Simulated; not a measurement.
# Geometry relaxation of W$_{4}$N (part 1 of 2)

The run: geometry relaxation of W$_{4}$N (slab, 5 atoms in the cell). Method and program: DFT PBE, scalar-relativistic, plane waves, PAW, PAW set soft_1, no spin polarisation.

The structure derives from an entry of the Crystallography Open Database. The input holds or restrains some coordinates. Forces given for the steps count only the free coordinates.

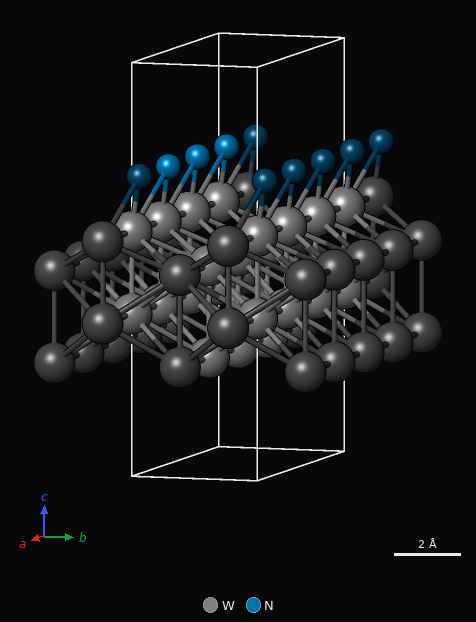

Fig. 1: The structure as given in the input (ball-and-stick view of the 3 × 1 repeat of the cell, with the vacuum cut short, seen slightly off an axis; neighbours outside the cell are drawn fainter). An atom can appear more than once, as a periodic image.

The input:
```yaml
crystal:
  lattice:
    - [2.8547213224, 0.0, 0.0]
    - [0.0, 4.0371856109, 0.0]
    - [0.0, 0.0, 19.4570327374]
  atoms:
    - { symbol: W, position: [0.5, 0.5, 0.2055811929] }
    - { symbol: W, position: [0.0, 0.0, 0.2789408197] }
    - { symbol: W, position: [0.5, 0.5, 0.3513926691] }
    - { symbol: W, position: [0.0, 0.0, 0.4089540705] }
    - { symbol: "N", position: [0.1666666667, 0.1, 0.4994097953] }
basis:
  ecutwfc: 420
kpoints:
  mp_grid: { grid: [9, 7, 1] }
hamiltonian:
  xc: pbe
  pseudopotentials: { kind: paw, paw: { folder: soft_1 } }
scf:
  occupations: { method: gaussian, width: 0.1 }
output:
  forces: true
  eigenvalues: true
relax:
  adjacent_minimum: "off"
  f_tol: 0.025
  max_steps: 16
  constraints: [{ sites: [0, 1, 2, 3] }, { sites: [4], fix: xy }]
efield:
  axis: 3
  dipole_correction: true
  ramp_width: 0.04
```

Run on 2 threads of Intel Xeon (Sapphire Rapids), 32 GiB of memory available, shared host.

Command:
```bash
dft run input.yaml --threads 2 --pin off --max-ram 6144MiB --backend cpu --events-out ev --progress --plain --runs-dir out
```

Output:
```
Engine: dft, x86_64-unknown-linux-gnu
Pseudopotentials: kind: paw
Pseudopotential: W, paw, valence charge 14, recommended cutoff 420 eV (normal), [file]
Pseudopotential: N, paw, valence charge 5, recommended cutoff 420 eV (normal), [file]
Functional definition: PBE
  parameter kappa = 0.804
  parameter beta = 0.06672455060314922
  exchange = pbe_x(kappa = kappa, mu = beta*pi^2/3)
  correlation = pbe_c(beta = beta)
Crystal: 5 atoms, lattice volume = 224.243 Å³
Basis set: ecut = 420 eV, 4409 PW (Γ), exchange–correlation on 40×54×270 points (8 copies of the dense FFT grid, shifted against one another)
Bands: 37, of which v1, the nominal top of the filled ones, is band 31 counted from 1 (30 counted from 0)
Symmetry: 1 space group operations
Space group: P1 (ITA 1), of the structure as read, at distance tolerance 6.1e-5 Å
k-points: 32 of 63 (time reversal used)
Non-local potential: W, projectors of the file, l = 0: 3, l = 1: 2, l = 2: 2, l = 3: 1
Non-local potential: N, projectors of the file, l = 0: 2, l = 1: 2, l = 2: 1
PAW form: soft (Blöchl's): semilocal exchange-correlation on the pseudo side does not see the compensation charge
PAW one-centre angular grid: W, 590 points (default); XC on 64 Gauss nodes
PAW one-centre angular grid: N, 110 points (default); XC on 64 Gauss nodes
Initial density: superposition of atomic densities (neutral atoms: chi_scale 0, normalization atom)
Initial wavefunctions: pseudopotential atomic-orbital guess
Functional: x = pbe(κ = 0.804, μ = 0.2195149727645171), c = pbe(β = 0.06672455060314922)
SCF iter   1: F=—  HF=-41923.850352 eV  |F-HF|=—  |Δ(HF+E_count)|=         —  Δρ=6.70e-2  dr2=6.02e1  ethr=3.10e-3  p=-0.000 e·Å  D=-7.08e-8 V/Å  ΔV_dip=0.00 eV  dr2_dipole=2.62e1  V_vac-E_F(+/−)=7.46/7.46 eV  ⟨swp⟩=8.8  Hψ=6145  notcnv=0
efield: sawtooth ramp at fractional position 0.8325 (placed from the atoms, in the widest stretch of the axis that holds none; the zero of the levels goes with the place), width 0.0400; the density the first Hamiltonian is built on has a dipole p = -0.000 e·Å; the dipole correction subtracts the counter field D = -7.08e-8 V/Å, which shifts the + side's vacuum level by +0.00 eV against the − side's; the planar-averaged density in the ramp window peaks in size at 2.0e-6 e/Å³
preconditioner: auto → LDOS  [metal: Δε(μ)=0.018 eV  Ē_g=5.369 eV  σ=0.100 eV  W_gap=0.10  n_scr=30 (ndim 8)  ℏωp=13.4 eV  f_vac=0.557  D(μ)=5.92/eV (n_scr^D=30)  β→1.0]
SCF iter   2: F=—  HF=-41921.875409 eV  |F-HF|=—  |Δ(HF+E_count)|=    1.97e0  Δρ=5.14e-2  dr2=3.49e1  ethr=3.10e-3  p=-0.393 e·Å  D=-3.17e-1 V/Å  ΔV_dip=6.17 eV  dr2_dipole=1.51e1  V_vac-E_F(+/−)=8.11/1.93 eV  ⟨swp⟩=4.5  Hψ=3145  notcnv=0  defer=44
SCF iter   3: F=—  HF=-41920.066131 eV  |F-HF|=—  |Δ(HF+E_count)|=    1.81e0  Δρ=1.20e-2  dr2=1.57e0  ethr=3.10e-3  p=-0.181 e·Å  D=-1.46e-1 V/Å  ΔV_dip=2.84 eV  dr2_dipole=7.42e-1  V_vac-E_F(+/−)=7.61/4.77 eV  ⟨swp⟩=4.3  Hψ=3052  notcnv=0  defer=30
SCF iter   4: F=—  HF=-41919.954860 eV  |F-HF|=—  |Δ(HF+E_count)|=   1.11e-1  Δρ=4.28e-3  dr2=4.25e-2  ethr=2.57e-3  p=-0.216 e·Å  D=-1.74e-1 V/Å  ΔV_dip=3.38 eV  dr2_dipole=3.65e-3  V_vac-E_F(+/−)=7.72/4.34 eV  ⟨swp⟩=2.1  Hψ=1518  notcnv=0  defer=30
SCF iter   5: F=—  HF=-41919.947727 eV  |F-HF|=—  |Δ(HF+E_count)|=   7.13e-3  Δρ=1.68e-3  dr2=1.16e-2  ethr=6.97e-5  p=-0.226 e·Å  D=-1.82e-1 V/Å  ΔV_dip=3.54 eV  dr2_dipole=5.45e-4  V_vac-E_F(+/−)=7.73/4.18 eV  ⟨swp⟩=3.7  Hψ=2645  notcnv=0  defer=29
SCF iter   6: F=—  HF=-41919.948518 eV  |F-HF|=—  |Δ(HF+E_count)|=   7.91e-4  Δρ=6.05e-4  dr2=1.54e-3  ethr=1.90e-5  p=-0.230 e·Å  D=-1.86e-1 V/Å  ΔV_dip=3.61 eV  dr2_dipole=2.09e-4  V_vac-E_F(+/−)=7.71/4.10 eV  ⟨swp⟩=2.0  Hψ=1567  notcnv=0  defer=29
SCF iter   7: F=—  HF=-41919.948757 eV  |F-HF|=—  |Δ(HF+E_count)|=   2.39e-4  Δρ=1.96e-4  dr2=9.99e-5  ethr=2.52e-6  p=-0.232 e·Å  D=-1.87e-1 V/Å  ΔV_dip=3.64 eV  dr2_dipole=2.38e-5  V_vac-E_F(+/−)=7.71/4.07 eV  ⟨swp⟩=2.3  Hψ=1794  notcnv=0  defer=29
SCF iter   8: F=—  HF=-41919.948806 eV  |F-HF|=—  |Δ(HF+E_count)|=   4.94e-5  Δρ=8.07e-5  dr2=2.15e-5  ethr=2.56e-8  p=-0.233 e·Å  D=-1.88e-1 V/Å  ΔV_dip=3.65 eV  dr2_dipole=8.75e-8  V_vac-E_F(+/−)=7.71/4.06 eV  ⟨swp⟩=15.1  Hψ=7121  notcnv=0
SCF iter   9: F=-41919.948813 eV  HF=-41919.948813 eV  |F-HF|=8.42e-7  |Δ(HF+E_count)|=   6.32e-6  Δρ=2.64e-5  dr2=1.97e-6  ethr=2.56e-8  p=-0.233 e·Å  D=-1.88e-1 V/Å  ΔV_dip=3.66 eV  dr2_dipole=1.92e-8  V_vac-E_F(+/−)=7.71/4.05 eV  ⟨swp⟩=7.1  Hψ=4868  notcnv=0
SCF 1 converged in 9 iterations: F = -41919.948813 eV  dr2 = 1.97e-6
  greatest PAW one-centre occupation: 0.999 electrons in one spin orbital (limit 2), on the W atom at site 3 (counted from 0), in its partial waves of l = 0
relax step   1: F+E_penalty+E_count = -41919.94881341 eV  Δ(F+E_penalty+E_count) = +0.000e0 eV  max|allowed force component| = 3.134e0 eV/Å  Δτ_max = 0.0000 Å  (9 SCF iters, dr2 threshold 1.56e-5 eV, accepted)
Initial density: handed on by an earlier stage of this run
Initial wavefunctions: those handed on with the density
iter 1 solved again at ethr=9.27e-4 eV; its pass at ethr=3.10e-3 eV (dr2=5.65e-1 eV) is discarded
SCF iter   1: F=—  HF=-41920.204950 eV  |F-HF|=—  |Δ(HF+E_count)|=         —  Δρ=9.95e-3  dr2=5.82e-1  ethr=9.27e-4  p=-0.233 e·Å  D=-1.88e-1 V/Å  ΔV_dip=3.66 eV  dr2_dipole=1.66e-1  V_vac-E_F(+/−)=7.75/4.09 eV  ⟨swp⟩=1.0  Hψ=4011  notcnv=0  defer=35
efield: sawtooth ramp at fractional position 0.8325 (handed on by an earlier solve), width 0.0400; the density the first Hamiltonian is built on has a dipole p = -0.233 e·Å; the dipole correction subtracts the counter field D = -1.88e-1 V/Å, which shifts the + side's vacuum level by +3.66 eV against the − side's; the planar-averaged density in the ramp window peaks in size at 3.8e-6 e/Å³
preconditioner: auto → LDOS  [metal: Δε(μ)=0.006 eV  Ē_g=4.804 eV  σ=0.100 eV  W_gap=0.03  n_scr=30 (ndim 8)  ℏωp=13.4 eV  f_vac=0.570  D(μ)=4.86/eV (n_scr^D=26)  β→1.0]
SCF iter   2: F=—  HF=-41920.174433 eV  |F-HF|=—  |Δ(HF+E_count)|=   3.05e-2  Δρ=4.16e-3  dr2=8.61e-2  ethr=9.27e-4  p=-0.226 e·Å  D=-1.82e-1 V/Å  ΔV_dip=3.55 eV  dr2_dipole=1.78e-2  V_vac-E_F(+/−)=7.59/4.04 eV  ⟨swp⟩=2.1  Hψ=1783  notcnv=0  defer=35
SCF iter   3: F=—  HF=-41920.170682 eV  |F-HF|=—  |Δ(HF+E_count)|=   3.75e-3  Δρ=1.57e-3  dr2=1.60e-2  ethr=1.41e-4  p=-0.226 e·Å  D=-1.82e-1 V/Å  ΔV_dip=3.55 eV  dr2_dipole=2.21e-3  V_vac-E_F(+/−)=7.60/4.05 eV  ⟨swp⟩=3.1  Hψ=2384  notcnv=0  defer=35
SCF iter   4: F=—  HF=-41920.169120 eV  |F-HF|=—  |Δ(HF+E_count)|=   1.56e-3  Δρ=3.88e-4  dr2=1.19e-3  ethr=2.62e-5  p=-0.227 e·Å  D=-1.83e-1 V/Å  ΔV_dip=3.56 eV  dr2_dipole=3.24e-4  V_vac-E_F(+/−)=7.60/4.04 eV  ⟨swp⟩=2.2  Hψ=1527  notcnv=0  defer=35
SCF iter   5: F=—  HF=-41920.169114 eV  |F-HF|=—  |Δ(HF+E_count)|=   6.64e-6  Δρ=1.02e-4  dr2=3.44e-5  ethr=1.64e-7  p=-0.227 e·Å  D=-1.83e-1 V/Å  ΔV_dip=3.56 eV  dr2_dipole=4.64e-6  V_vac-E_F(+/−)=7.60/4.04 eV  ⟨swp⟩=11.4  Hψ=6586  notcnv=0
SCF iter   6: F=-41920.169124 eV  HF=-41920.169124 eV  |F-HF|=2.87e-7  |Δ(HF+E_count)|=   9.83e-6  Δρ=2.95e-5  dr2=2.06e-6  ethr=5.63e-8  p=-0.226 e·Å  D=-1.83e-1 V/Å  ΔV_dip=3.55 eV  dr2_dipole=1.79e-8  V_vac-E_F(+/−)=7.59/4.04 eV  ⟨swp⟩=6.3  Hψ=4428  notcnv=0
SCF 2 converged in 6 iterations: F = -41920.169124 eV  dr2 = 2.06e-6
relax step   2: F+E_penalty+E_count = -41920.16912381 eV  Δ(F+E_penalty+E_count) = -2.203e-1 eV  max|allowed force component| = 9.395e-1 eV/Å  Δτ_max = 0.1027 Å  (6 SCF iters, dr2 threshold 1.00e-4 eV, accepted)
SCF iter   1: F=—  HF=-41920.187267 eV  |F-HF|=—  |Δ(HF+E_count)|=         —  Δρ=3.44e-3  dr2=5.75e-2  ethr=1.28e-3  p=-0.226 e·Å  D=-1.83e-1 V/Å  ΔV_dip=3.56 eV  dr2_dipole=1.35e-2  V_vac-E_F(+/−)=7.60/4.05 eV  ⟨swp⟩=2.0  Hψ=1849  notcnv=0  defer=33
efield: sawtooth ramp at fractional position 0.8325 (handed on by an earlier solve), width 0.0400; the density the first Hamiltonian is built on has a dipole p = -0.226 e·Å; the dipole correction subtracts the counter field D = -1.83e-1 V/Å, which shifts the + side's vacuum level by +3.56 eV against the − side's; the planar-averaged density in the ramp window peaks in size at 3.3e-6 e/Å³
preconditioner: auto → LDOS  [metal: Δε(μ)=0.030 eV  Ē_g=4.817 eV  σ=0.100 eV  W_gap=0.17  n_scr=30 (ndim 8)  ℏωp=13.4 eV  f_vac=0.572  D(μ)=4.44/eV (n_scr^D=24)  β→1.0]
SCF iter   2: F=—  HF=-41920.183850 eV  |F-HF|=—  |Δ(HF+E_count)|=   3.42e-3  Δρ=1.46e-3  dr2=9.92e-3  ethr=9.42e-5  p=-0.221 e·Å  D=-1.78e-1 V/Å  ΔV_dip=3.47 eV  dr2_dipole=1.94e-3  V_vac-E_F(+/−)=7.50/4.03 eV  ⟨swp⟩=2.0  Hψ=1864  notcnv=0  defer=35
SCF iter   3: F=—  HF=-41920.183289 eV  |F-HF|=—  |Δ(HF+E_count)|=   5.61e-4  Δρ=3.87e-4  dr2=8.29e-4  ethr=1.63e-5  p=-0.222 e·Å  D=-1.79e-1 V/Å  ΔV_dip=3.49 eV  dr2_dipole=9.37e-5  V_vac-E_F(+/−)=7.53/4.04 eV  ⟨swp⟩=2.2  Hψ=1698  notcnv=0  defer=35
SCF iter   4: F=—  HF=-41920.183155 eV  |F-HF|=—  |Δ(HF+E_count)|=   1.34e-4  Δρ=7.61e-5  dr2=2.68e-5  ethr=1.36e-6  p=-0.222 e·Å  D=-1.79e-1 V/Å  ΔV_dip=3.49 eV  dr2_dipole=9.52e-7  V_vac-E_F(+/−)=7.53/4.03 eV  ⟨swp⟩=2.9  Hψ=2012  notcnv=0  defer=35
SCF iter   5: F=-41920.183158 eV  HF=-41920.183158 eV  |F-HF|=3.51e-7  |Δ(HF+E_count)|=   2.84e-6  Δρ=2.22e-5  dr2=1.40e-6  ethr=4.40e-8  p=-0.222 e·Å  D=-1.80e-1 V/Å  ΔV_dip=3.49 eV  dr2_dipole=8.84e-9  V_vac-E_F(+/−)=7.53/4.03 eV  ⟨swp⟩=11.0  Hψ=5447  notcnv=0
SCF 3 converged in 5 iterations: F = -41920.183158 eV  dr2 = 1.40e-6
relax step   3: F+E_penalty+E_count = -41920.18315816 eV  Δ(F+E_penalty+E_count) = -1.403e-2 eV  max|allowed force component| = 2.314e-1 eV/Å  Δτ_max = 0.0376 Å  (5 SCF iters, dr2 threshold 5.52e-5 eV, accepted)
SCF iter   1: F=—  HF=-41920.184000 eV  |F-HF|=—  |Δ(HF+E_count)|=         —  Δρ=6.39e-4  dr2=1.95e-3  ethr=3.30e-5  p=-0.222 e·Å  D=-1.80e-1 V/Å  ΔV_dip=3.49 eV  dr2_dipole=4.41e-4  V_vac-E_F(+/−)=7.52/4.03 eV  ⟨swp⟩=1.7  Hψ=1752  notcnv=0
efield: sawtooth ramp at fractional position 0.8325 (handed on by an earlier solve), width 0.0400; the density the first Hamiltonian is built on has a dipole p = -0.222 e·Å; the dipole correction subtracts the counter field D = -1.80e-1 V/Å, which shifts the + side's vacuum level by +3.49 eV against the − side's; the planar-averaged density in the ramp window peaks in size at 3.2e-6 e/Å³
preconditioner: auto → LDOS  [metal: Δε(μ)=0.032 eV  Ē_g=4.794 eV  σ=0.100 eV  W_gap=0.18  n_scr=30 (ndim 8)  ℏωp=13.4 eV  f_vac=0.572  D(μ)=4.37/eV (n_scr^D=24)  β→1.0]
SCF iter   2: F=—  HF=-41920.183960 eV  |F-HF|=—  |Δ(HF+E_count)|=   4.05e-5  Δρ=2.71e-4  dr2=3.53e-4  ethr=3.20e-6  p=-0.224 e·Å  D=-1.80e-1 V/Å  ΔV_dip=3.51 eV  dr2_dipole=6.94e-5  V_vac-E_F(+/−)=7.55/4.03 eV  ⟨swp⟩=2.0  Hψ=1873  notcnv=0
SCF iter   3: F=—  HF=-41920.183941 eV  |F-HF|=—  |Δ(HF+E_count)|=   1.86e-5  Δρ=5.47e-5  dr2=1.71e-5  ethr=5.78e-7  p=-0.223 e·Å  D=-1.80e-1 V/Å  ΔV_dip=3.51 eV  dr2_dipole=1.72e-6  V_vac-E_F(+/−)=7.54/4.03 eV  ⟨swp⟩=3.2  Hψ=2380  notcnv=0
SCF iter   4: F=-41920.183939 eV  HF=-41920.183939 eV  |F-HF|=4.73e-8  |Δ(HF+E_count)|=   2.26e-6  Δρ=1.11e-5  dr2=5.29e-7  ethr=5.49e-9  p=-0.223 e·Å  D=-1.80e-1 V/Å  ΔV_dip=3.51 eV  dr2_dipole=2.29e-8  V_vac-E_F(+/−)=7.54/4.03 eV  ⟨swp⟩=10.2  Hψ=5631  notcnv=0
SCF 4 converged in 4 iterations: F = -41920.183939 eV  dr2 = 5.29e-7
relax step   4: F+E_penalty+E_count = -41920.18393918 eV  Δ(F+E_penalty+E_count) = -7.810e-4 eV  max|allowed force component| = 6.101e-3 eV/Å  Δτ_max = 0.0070 Å  (4 SCF iters, dr2 threshold 3.35e-6 eV, accepted)
iter 1 solved again at ethr=8.69e-10 eV; its pass at ethr=3.10e-3 eV (dr2=5.30e-7 eV) is discarded
```

The PBE relaxation behind this (5 atoms in its input) took 42 s on 2 threads of Intel Xeon Platinum 8488C (Sapphire Rapids). The machine was shared, and the program was a development build.
